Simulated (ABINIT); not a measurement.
# Lattice vibrations of Hf along high-symmetry lines

Hafnium (Hf) in the hexagonal space group P6₃/mmc, with a = 3.205 Å and c = 5.074 Å. Frequencies computed with PBE in ABINIT by density-functional perturbation theory on 3 × 3 × 2 wavevectors, at the computed lattice constants.

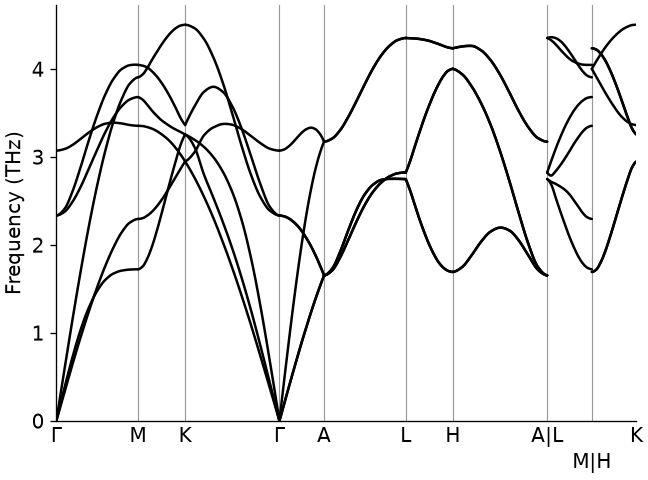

## Read from the plot

1. What do the slopes of the acoustic branches at Γ tell?
2. What is the highest frequency on the path, in THz and in cm⁻¹?
3. How many atoms does the primitive cell hold, judging by the number of branches?
4. Which of the acoustic branches coincide along a line from Γ?

## Answers

1. Next to Γ, towards M, the slopes of the three acoustic branches are 1.8, 2.1 and 3.3 km/s; these are the speeds of sound in that direction.
2. 4.50 THz, which is 150 cm⁻¹.
3. Two: there are 6 branches, three for each atom.
4. Along Γ–A, for example, the two lowest branches coincide: they are the transverse acoustic pair, which reaches 1.65 THz at A.

Measured cost of this study's runs, whether or not they are used above (ABINIT, PBE, Hf, 2 atoms, k-mesh 12×12×6, cutoff 25 Ha), on shared hosts:

| run | q-mesh | hardware | wall time |
| --- | --- | --- | --- |
| single point | – | 4 MPI ranks of Intel Xeon 6975P-C (Granite Rapids) | 19 s |
| phonons by linear response | 3×3×2 | 4 MPI ranks of Intel Xeon 6975P-C (Granite Rapids) | 35 min |
| phonon dispersion | 3×3×2 | 1 thread of Intel Xeon 6975P-C (Granite Rapids) | 0.69 s |

Each time is that of one step. Some steps read the files of earlier runs, which need not all be listed here.
